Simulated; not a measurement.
# The substitutional impurity Mn_Ca in CaO (Fm-3m) at charge 0, part 2 of 2

Aim: the structure, spin and electronic states of Mn_Ca in CaO (Fm-3m) with charge 0. The model is a cell of 54 host atoms with 1 Ca taken out and 1 Mn put in.

Plane-wave PAW DFT, r2SCAN; relaxation and single points of a defect supercell.

So far: The structure; Relaxing the atoms, r2SCAN.

### Step 3. Single point on the relaxed structure

Level of this step: plane-wave PAW DFT, r2SCAN; single point of a neutral defect supercell on the structure relaxed with r2SCAN; PAW set soft_1.

The relaxed structure is kept and the sampling changed to a 2×2×2 shifted mesh. This run also reports how far each state near the gap is spread, and the spin density at the nuclei.

The sampling is now a 2×2×2 shifted mesh.

Contents of q0_M3.point/input.yaml:

```yaml
crystal:
  checkpoint: "../q0_M3.relax.run"
  host: checkpoint
basis:
  ecutwfc: 500
  xc_grid: 2
hamiltonian:
  xc: r2scan
  pseudopotentials: { kind: paw, paw: { folder: soft_1 } }
kpoints:
  mp_grid: { grid: [2, 2, 2], shift: [0.5, 0.5, 0.5] }
magnetization:
  spin_polarized: true
  initial_magnetization: 3
  spin_locking: { lock_magnetization: hard }
scf:
  occupations: { method: fermi_dirac, width: 0.01 }
  max_iter: 80
output:
  forces: true
  eigenvalues: true
  charged_corrections:
    epsilon: 3.85
    static_epsilon: 16.67
    defect_position: [0.666667, 0.666667, 0.333333]
  eigenstates: { localisation: true }
  populations: true
  efg: {}
checkpoint:
  read: "../q0_M3.relax.run"
  write: "../q0_M3.point.run"
  compress: false
  write_wavefunctions: false
  write_every: 100000
```

Command:

```
$ dft run input.yaml --threads 4 --pin off --max-ram 15073MiB --backend cpu --events-out ev --progress --plain --runs-dir out
```

Numbers of over 12 decimals in the logs are rounded to 6 here.

Log:

```text
[...]
crystal.checkpoint: the structure is that of <dir>, a `relax` run, at its step 7: its result, under r2scan at a charge of 0 e; 54 atoms read, 1 with a starting moment; crystal.structure_sha256 for this input is
[...]
Crystal: 54 atoms, lattice volume = 744.345 Å³
Basis set: ecut = 500 eV, 18883 PW (Γ), exchange–correlation on 150×150×150 points (8 copies of the dense FFT grid, shifted against one another)
Bands: 274, of which v1, the nominal top of the filled ones, is band 219 counted from 1 (218 counted from 0)
Symmetry: 1 space group operations
[...]
k-points: 4 of 8 (time reversal used)
[...]
Stability of the state it starts from, as read at its close in the collinear treatment: not read, because the mixer in use, unlike msr1, does not test its closes by its own steps (another_mixer); its run was given moments
Starting moments: Σ|m| = 3 μB on 1 of 54 sites; this step starts from the density that it was given
[...]
SCF iter  11: F=-66718.035506 eV  HF=-66718.035505 eV  |F-HF|=6.39e-8  |Δ(HF+E_count)|=   2.97e-7  Δρ=1.47e-6 (↑9.78e-7 ↓1.47e-6)  dr2=9.81e-9  dr2_τ=2.13e-10  dr2_m=2.10e-9  M=3.000 μB ∫|m|=3.341 μB  ethr=5.71e-12  ⟨swp⟩=4.6  Hψ=6281  notcnv=0
SCF 1 converged in 11 iterations: F = -66718.035506 eV  dr2 = 9.81e-9
[...]
this state was not tested for a lower state beside it, because the mixer in use, unlike msr1, does not test its closes by its own steps (another_mixer; see scf.mixing.algorithm and scf.lower_state_search)
SCF converged after 11 iterations
Magnetization: 3.0000 μB (220.0000 up, 217.0000 down)
Absolute magnetization: 3.4146 μB (∫|ρ↑−ρ↓|, with the PAW one-centre terms)
[...]
Per-site moments (μB) at R_I (Å): [(0.00102296, 0.985841), (-0.000122293, 0.983154), (-4.81527896375994e-5, 0.988601), [... 51 left out ...]
Free energy (F): -66718.035506 eV
[...]
Internal energy: -66718.035506 eV  (E = F + TS)
E sigma→0 (E₀):  -66718.035506 eV
Fermi energy:    10.535151 (↑ 10.060823, ↓ 10.857988) eV
[...]
--- Forces (eV/Å), atoms counted from 1 ---
  atom   1  Ca     0.00723085     0.00084213     0.00140900
  atom   2  O     -0.00138078    -0.00013121     0.00228502
  [... 6 atoms left out ...]
  atom   9  Ca     0.00249446     0.00006975    -0.00050264
  [... 18 atoms left out ...]
  atom  28  O      0.00437802     0.00007288    -0.01387937
  [... 3 atoms left out ...]
  atom  32  O      0.00305432    -0.02496618     0.00160779
  [... 1 atom left out ...]
  atom  34  O      0.01058485    -0.00077773    -0.00563378
  [... 9 atoms left out ...]
  atom  44  O     -0.01120233     0.00139341     0.00372886
  [... 1 atom left out ...]
  atom  46  O     -0.00150528     0.02368145    -0.00017595
  atom  47  Ca     0.00028511     0.00197056     0.00071794
  [... 2 atoms left out ...]
  atom  50  O     -0.00302608    -0.00070690     0.01236318
  atom  51  Mn     0.00055431    -0.00169450    -0.00071711
  [... 1 atom left out ...]
  atom  53  Ca    -0.00096074     0.00357876    -0.00108144
  [... 1 atom left out ...]
  max |Σ_I F_I| component: 1.97e-2 eV/Å
--- PAW observables at the nuclei: V_zz in 10²¹ V/m², potentials from the cell's mean, atoms counted from 1 ---
  [... 16 lines on atoms farther from the defect left out ...]
  atom   9  Ca V_zz =    +0.753303   η = 0.5652   by run symmetry: allowed
            electrostatic potential = -2216.693174 V   contact ρ = 41613.983893 e/Å³   contact ρ_s (e/Å³): all electrons -0.000588, valence -0.002168
  [... 36 lines on atoms farther from the defect left out ...]
  atom  28  O  V_zz =    +3.049303   η = 0.1375   by run symmetry: allowed
[...]
atom  32  O  V_zz =    +4.550590   η = 0.1121   by run symmetry: allowed
[...]
atom  34  O  V_zz =    +2.845985   η = 0.1624   by run symmetry: allowed
[...]
atom  44  O  V_zz =    +2.853246   η = 0.1636   by run symmetry: allowed
[...]
atom  46  O  V_zz =    +4.546924   η = 0.1127   by run symmetry: allowed
[...]
atom  47  Ca V_zz =    +0.822329   η = 0.5085   by run symmetry: allowed
[...]
atom  50  O  V_zz =    +3.049745   η = 0.1371   by run symmetry: allowed
[...]
atom  51  Mn V_zz =    -6.856531   η = 0.2551   by run symmetry: allowed
[...]
atom  53  Ca V_zz =    +0.702016   η = 0.7728   by run symmetry: allowed
[...]
--- Band table (eV; the first three rows and the last of 8) ---
[...]
[... further k-points left out ...]
--- Löwdin populations: 54 sites ---
  site symbol       q [e]    m [muB]
     0     Ca      8.3373     0.0008
     1      O      7.3670    -0.0001
  [... 6 atoms left out ...]
     8     Ca      8.3359    -0.0000
  [... 18 atoms left out ...]
    27      O      7.3186     0.0279
  [... 3 atoms left out ...]
    31      O      7.2870    -0.0123
  [... 1 atom left out ...]
    33      O      7.3227     0.0255
  [... 9 atoms left out ...]
    43      O      7.3224     0.0257
  [... 1 atom left out ...]
    45      O      7.2871    -0.0123
    46     Ca      8.3358     0.0001
  [... 2 atoms left out ...]
    49      O      7.3186     0.0278
    50     Mn     13.8771     2.9184
  [... 1 atom left out ...]
    52     Ca      8.3359     0.0003
  [... 1 atom left out ...]
  spilling = 0.017831 (of n_electrons = 437.000000)
```

The job ended after 4 min (4 threads of Arm Neoverse V2, shared host; peak memory 5.5 GiB; 15 min of CPU time).

In the SCF lines HF is the Harris–Foulkes energy and dr2 the Hartree energy of the density residual, in eV; the loop may stop once dr2 is under the threshold and the program's other checks hold. Hψ counts applications of the Hamiltonian.

Under r2SCAN at a 2×2×2 shifted mesh the largest force component on this structure is 0.02 eV/Å.

States next to the filling edge at the first k-point, on the run's own zero (eigenstates.tsv). The participation number counts the atoms that a state is spread over, of 54; bands count from 0.

```tsv
spin	band	energy (eV)	occupation	participation	largest share on	share
down	211	7.016	1.00	21.8	O52	0.08
down	212	7.028	1.00	23.6	O38	0.07
down	213	7.165	1.00	29.1	O54	0.04
down	214	7.314	1.00	28.3	O38	0.05
down	215	7.317	1.00	29.4	O38	0.04
down	216	10.096	1.00	1.5	Mn51	0.80
down	217	11.668	0.00	3.1	Mn51	0.57
down	218	11.708	0.00	3.3	Mn51	0.54
down	219	12.163	0.00	44.2	Mn51	0.05
down	220	12.304	0.00	27.8	Mn51	0.13
down	221	12.319	0.00	25.5	Mn51	0.14
up	214	7.306	1.00	29.1	O52	0.04
up	215	7.309	1.00	28.3	O26	0.04
up	216	7.839	1.00	2.1	Mn51	0.68
up	217	7.960	1.00	1.8	Mn51	0.73
up	218	8.569	1.00	1.8	Mn51	0.73
up	219	9.168	1.00	2.1	Mn51	0.67
up	220	10.949	0.00	1.7	Mn51	0.77
up	221	12.168	0.00	44.6	Ca23	0.03
up	222	12.190	0.00	44.2	Ca11	0.03
up	223	12.204	0.00	44.6	Ca25	0.03
up	224	12.633	0.00	42.4	Ca11	0.04
```

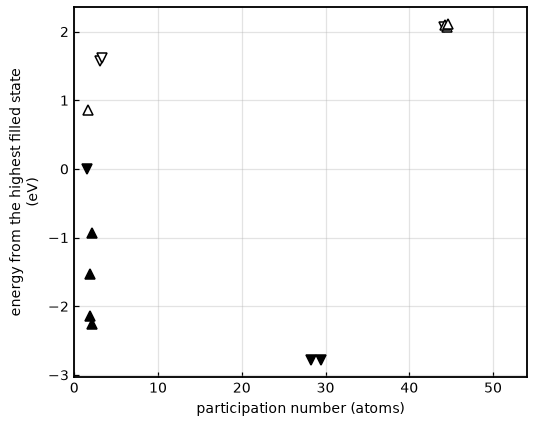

States next to the filling edge at the first k-point: energy against spread. Filled marks are occupied, open marks empty; triangles up and down are the spins.

Under r2SCAN at the first k-point of a 2×2×2 shifted mesh, the highest filled state is spin down, spread over 2 of 54 atoms, and the lowest empty one, 0.85 eV above it, is spin up, spread over 2 of 54 atoms.

Löwdin populations of the atoms near the centre, and their excess over far atoms of the same element, which can also hold differences between inequivalent host sites (the log counts sites from 0):

```tsv
atom	distance from the centre (Å)	electrons	excess
Mn51	0.00	13.877	-
O46	2.22	7.287	-0.080
O32	2.22	7.287	-0.080
O28	2.36	7.319	-0.048
O50	2.36	7.319	-0.048
O44	2.39	7.322	-0.045
O34	2.39	7.323	-0.044
Ca9	3.35	8.336	-0.001
```

The largest moments in the atoms' spheres: Mn51 2.62, O28 0.03, O50 0.03, O44 0.02, O34 0.02, O46 -0.01 μB.

Contact couplings A = (2/3) μ0 ge μB gN μN ρs / (2S h), for each element's most abundant magnetic isotope:

```tsv
atom	isotope	distance from the centre (Å)	contact spin density (e/Å³)	A (MHz)
Mn51	55Mn	0.00	-2.12	-115.9
O44	17O	2.39	0.259	-7.8
O34	17O	2.39	0.259	-7.7
O28	17O	2.36	0.258	-7.7
O50	17O	2.36	0.258	-7.7
O46	17O	2.22	-0.0294	0.9
O32	17O	2.22	-0.0288	0.9
Ca7	43Ca	4.80	0.0344	-0.5
Ca23	43Ca	4.80	0.0343	-0.5
Ca29	43Ca	4.79	0.0317	-0.5
```

From the caveats of place-levels on the r2SCAN run of this state at a 2×2×2 shifted mesh, each cut to its opening words:

- charge 0 (3 μB): its alignment with the host at atomic sites is doubtful: the cell is too small to show whether the defect's potential has decayed: take a larger one
- charge 0 (3 μB): flagged: stability check not made

### Step 4. Outcome

| Quantity | Value |
| --- | --- |
| charge | 0 |
| total moment | 3.00 μB, locked in the input |
| energy over the lowest state of this charge, uncorrected | 1.83 eV |
| energy gained in the first finished relaxation of this state as set up | 0.76 eV, from the randomly displaced start |
| largest displacement from the ideal sites | 0.18 Å |
| neighbours of Mn51 | O 2.22, O 2.22, O 2.36, O 2.36, O 2.39, O 2.39 Å |
| move of Mn51 off its site | 0.00 Å |
| highest filled state at the first k-point | spin down, spread over 2 of 54 atoms |
| lowest empty state at the first k-point | 0.85 eV above it, spin up, spread over 2 of 54 atoms |
| largest moment in an atom's sphere | 2.62 μB on Mn51 |
| largest contact hyperfine coupling | -116 MHz (55Mn, Mn51) |

In words: At charge 0 the cell relaxes by 0.76 eV from its start (a figure that depends in part on that start) in its first finished relaxation; after the last one (r2SCAN) atoms stand up to 0.18 Å from the ideal sites; at the first k-point the highest filled state is spread over 2 of 54 atoms and the lowest empty one lies 0.85 eV above it. place-levels (r2SCAN) holds charge 0 at 5 μB (lowest), 3 μB (1.83 eV over the lowest) and 1 μB (2.15 eV over the lowest), and puts (+1/0) at 1.52 eV and (0/−1) at 4.26 eV (with band filling) above the valence top, with a gap of 4.20 eV. Another run of this charge, with another spin or start, lies 1.83 eV lower under r2SCAN at a 2×2×2 shifted mesh, so this is not the ground state. The energy fell by 0.759 eV from the randomly displaced start; against the sites as typed, O32 ends farthest off, by 0.18 Å, once the mean shift is taken out. Limits: r2SCAN makes the gap too small and tends to spread out bound carriers.

[Logs are printed without paths, hosts, clocks, repeated set-up lines and the standing remarks that a program may print on its own settings, such as how far it seeks lower states.]

[Hosts, paths, dates, database ids (printed as entryN), source tags and the programs' standing remarks are cut or masked in the printed files.]

[A defect's name tells the site on which it was built; relaxed atoms can leave that site.]

[For some hosts the program warned that the k-mesh of the response run may be too coarse for force constants and the static dielectric constant; such warnings are not shown here.]
